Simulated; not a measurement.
# The cluster Li2O: a spread of methods and bases

How do the results and run time of the cluster Li2O respond when the settings are drawn wide?

Computed with an electronic-structure code, Gaussian basis. Level: the settings change from run to run.

## 1. The relaxed structure

The structure was relaxed beforehand with r2SCAN-D4 in a triple-zeta def2 set.

3 atoms, charge 0, spin multiplicity 1.

Atoms are counted from 1 here; the program's logs count them from 0.

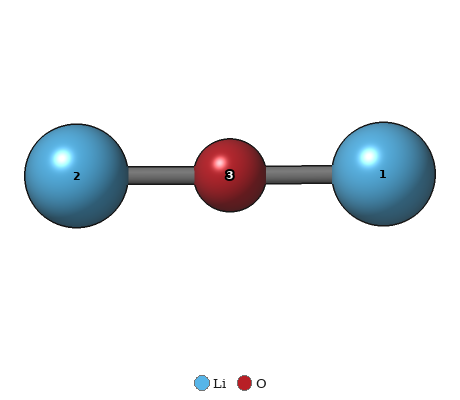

The geometry (lithium blue, oxygen red); atoms are numbered from 1 in the order of the file.

## 2. revPBE/def2-SVP

Set apart from the defaults: D4 dispersion.

in.yaml reads:

```yaml
crystal:
  periodic: [false, false, false]
  atoms:
    - {symbol: Li, position_ang: [-1.353023, 0.212639, -0.858030]}
    - {symbol: Li, position_ang: [1.353775, -0.210390, 0.857391]}
    - {symbol: O, position_ang: [-0.000752, -0.002249, 0.000629]}
basis:
  gaussian: {orbitals: def2-SVP}
hamiltonian: {xc: {name: revPBE}, dispersion: d4}
scf: {omitted_lower_state_checks: [starts]}
output: {forces: true}
```

Run with:

```console
dft run in.yaml --threads 4 --pin off --events-out ev --progress --plain --max-ram 3916MiB
```

Output:

```text
Functional definition: revPBE
  name "revPBE"
  cite "Zhang & Yang, Phys. Rev. Lett. 80, 890 (1998) doi:10.1103/PhysRevLett.80.890"
  cite "Perdew, Burke & Ernzerhof, Phys. Rev. Lett. 77, 3865 (1996) doi:10.1103/PhysRevLett.77.3865"
  parameter kappa = 1.245
  parameter beta = 0.06672455060314922
  exchange = pbe_x(kappa = kappa, mu = beta*pi^2/3)
  correlation = pbe_c(beta = beta)
these checks for a lower state are left out or cut short: starts
384 factors; integrals over basis functions are off by at most 2.4e-4 eV
mean field evaluation 1: about -2438.7035 eV, gradient 8.6e1 eV
mean field evaluation 2: about -2222.8247 eV, gradient 1.6e2 eV
mean field evaluation 4: about -2454.5315 eV, gradient 3.6e0 eV
mean field evaluation 8: about -2454.5553 eV, gradient 2.7e-1 eV
mean field -2454.55543245 eV, -90.2032483850 hartree, gradient 3.8e-5 eV, S^2 0.000000; 0 other end points of the search recorded, 0 dependent functions left out
the calculation of the forces begins
reference -2454.55549008 eV, -90.2032505028 hartree; 7, 7 occupied and 25, 25 virtual orbitals, 384 factors
Total energy: -2454.61364245 eV, -90.2053875633 hartree
Atom 0 at    -1.353023     0.212639    -0.858030 Å, force    -0.056301     0.008128    -0.035366 eV/Å
Atom 1 at     1.353775    -0.210390     0.857391 Å, force     0.055875    -0.009403     0.035725 eV/Å
Atom 2 at    -0.000752    -0.002249     0.000629 Å, force     0.000427     0.001276    -0.000359 eV/Å
Dipole moment:     0.001273     0.003808    -0.001070 e Å
Checks for a lower state left out: starts
```

Run time: 0.2 s. Hardware: 4 threads of Arm Neoverse V2, shared host.

Largest force 0.067 eV/Å, dipole 0.02 D.

## 3. B2PLYP/STO-3G

Options: charge +1, multiplicity 2, atoms shaken by 0.08 Å, finite nuclei.

in.yaml reads:

```yaml
crystal:
  periodic: [false, false, false]
  atoms:
    - {symbol: Li, position_ang: [-1.402541, 0.170319, -0.688524]}
    - {symbol: Li, position_ang: [1.283885, -0.280505, 0.887450]}
    - {symbol: O, position_ang: [0.190162, -0.040143, 0.124771]}
basis:
  gaussian: {orbitals: STO-3G, nuclear_model: gaussian}
total_charge: 1
magnetization: {spin_polarized: true, initial_magnetization: 1}
hamiltonian: {xc: {name: B2PLYP}}
output: {forces: true}
```

Launched as before.

Output:

```text
Functional definition: B2PLYP
  name "B2PLYP"
  cite "Grimme, J. Chem. Phys. 124, 034108 (2006) doi:10.1063/1.2148954"
  cite "Becke, Phys. Rev. A 38, 3098 (1988) doi:10.1103/PhysRevA.38.3098"
  cite "Lee, Yang & Parr, Phys. Rev. B 37, 785 (1988) doi:10.1103/PhysRevB.37.785"
  parameter a = 0.53
  parameter c = 0.27
  exchange = (1 - a)*b88_x + a*exact_x
  correlation = (1 - c)*lyp_c + c*(mp2_os + mp2_ss)
191 factors; integrals over basis functions are off by at most 1.0e-3 eV
mean field evaluation 1: about -2409.1211 eV, gradient 2.0e1 eV
mean field evaluation 2: about -2409.1676 eV, gradient 2.0e1 eV
mean field evaluation 4: about -2413.4081 eV, gradient 5.9e-1 eV
mean field evaluation 8: about -2413.4038 eV, gradient 5.8e-3 eV
mean field evaluation 16: about -2413.4038 eV, gradient 1.1e-5 eV
mean field evaluation 32: about -2413.4020 eV, gradient 4.1e-2 eV
a density is far from that of the atoms, so the factors are made again for it
210 factors; integrals over basis functions are off by at most 3.1e-5 eV
mean field evaluation 64: about -2413.4116 eV, gradient 8.8e-2 eV
mean field evaluation 96: about -2412.8317 eV, gradient 2.0e0 eV
mean field -2413.40390883 eV, -88.6909577856 hartree, gradient 5.1e-6 eV, S^2 0.754315; 5 other end points of the search recorded, 0 dependent functions left out
1 core orbitals not correlated: weight in the atoms' cores, before any rotation towards them, 1.000 or more for the frozen orbitals, at most 0.000 for the correlated occupied ones
reference -2413.40404300 eV, -88.6909627164 hartree; 6, 5 occupied and 8, 9 virtual orbitals, 210 factors
second order -1.44681883 eV of doubles, -0.00000000 eV of singles
the calculation of the forces begins
Total energy: -2413.79468409 eV, -88.7053185115 hartree
Atom 0 at    -1.402541     0.170319    -0.688524 Å, force     0.728258    -0.067894     0.311499 eV/Å
Atom 1 at     1.283885    -0.280505     0.887450 Å, force     8.267086    -1.775548     5.676913 eV/Å
Atom 2 at     0.190162    -0.040143     0.124771 Å, force    -8.995344     1.843442    -5.988412 eV/Å
Dipole moment:    -0.361541    -0.000018    -0.082792 e Å
```

Wall time 1.4 s (4 threads of Arm Neoverse V2, shared host).

Largest force 10.962 eV/Å, ⟨S²⟩ 0.754.

## 4. SVWN5/cc-pVDZ

Set apart from the defaults: atoms shaken by 0.03 Å, the search for lower states set to off.

in.yaml reads:

```yaml
crystal:
  periodic: [false, false, false]
  atoms:
    - {symbol: Li, position_ang: [-1.348588, 0.236974, -0.838999]}
    - {symbol: Li, position_ang: [1.351413, -0.222910, 0.859280]}
    - {symbol: O, position_ang: [-0.071066, -0.048027, -0.009371]}
basis:
  gaussian: {orbitals: cc-pVDZ}
hamiltonian: {xc: {name: SVWN5}}
scf: {lower_state_search: off}
output: {forces: true}
```

The command is unchanged.

Output:

```text
Functional definition: SVWN5
  name "SVWN5"
  cite "Dirac, Proc. Camb. Phil. Soc. 26, 376 (1930) doi:10.1017/S0305004100016108"
  cite "Slater, Phys. Rev. 81, 385 (1951) doi:10.1103/PhysRev.81.385"
  cite "Vosko, Wilk & Nusair, Can. J. Phys. 58, 1200 (1980) doi:10.1139/p80-159"
  exchange = slater_x
  correlation = vwn5_c
these checks for a lower state are left out or cut short: stability, starts, cluster_reference, orbital_swaps, neighbouring_geometries, increment
385 factors; their error is unknown
mean field evaluation 1: about -2420.3267 eV, gradient 8.5e1 eV
mean field evaluation 2: about -2206.7065 eV, gradient 1.6e2 eV
mean field evaluation 4: about -2434.8605 eV, gradient 1.6e1 eV
mean field evaluation 8: about -2435.3663 eV, gradient 1.5e-1 eV
mean field evaluation 16: about -2435.3426 eV, gradient 4.1e-6 eV
mean field -2435.34262381 eV, -89.4971906904 hartree, gradient 4.1e-6 eV, S^2 0.000000; 0 other end points of the search recorded, 0 dependent functions left out
the calculation of the forces begins
reference -2435.34268099 eV, -89.4971927917 hartree; 7, 7 occupied and 35, 35 virtual orbitals, 385 factors
Total energy: -2435.34268099 eV, -89.4971927917 hartree
Atom 0 at    -1.348588     0.236974    -0.838999 Å, force    -1.221625     0.252375    -0.785530 eV/Å
Atom 1 at     1.351413    -0.222910     0.859280 Å, force    -0.535016     0.047674    -0.319710 eV/Å
Atom 2 at    -0.071066    -0.048027    -0.009371 Å, force     1.756641    -0.300049     1.105240 eV/Å
Dipole moment:     0.104892     0.063572     0.034470 e Å
Checks for a lower state left out: stability, starts, cluster_reference, orbital_swaps, neighbouring_geometries, increment
```

Run time: 0.15 s. Hardware: 4 threads of Arm Neoverse V2, shared host.

Largest force 2.097 eV/Å, dipole 0.61 D.

## 5. The runs in one table

```
          level  charge  multiplicity  geometry  functions  energy (eV)    time
revPBE/def2-SVP       0             1   relaxed         32    -2454.614   0.2 s
  B2PLYP/STO-3G       1             2    shaken         15    -2413.795   1.4 s
  SVWN5/cc-pVDZ       0             1    shaken         42    -2435.343  0.15 s
```

## 6. Summary of results

| quantity | value |
| --- | --- |
| runs | 3 |
| quickest | SVWN5/cc-pVDZ, 0.15 s |
| slowest | B2PLYP/STO-3G, 1.4 s |

What this shows: The runs differ in state or geometry as well as level, so their energies can't be set against each other. B2PLYP/STO-3G took 9 times as long as SVWN5/cc-pVDZ. The jobs differ in tasks and options as well as level. At the r2SCAN-D4/def2-TZVP geometry and in the same state, runs without warnings or point charges leave forces up to 0.07 eV/Å (revPBE/def2-SVP), against 2.1 eV/Å where the atoms were moved.
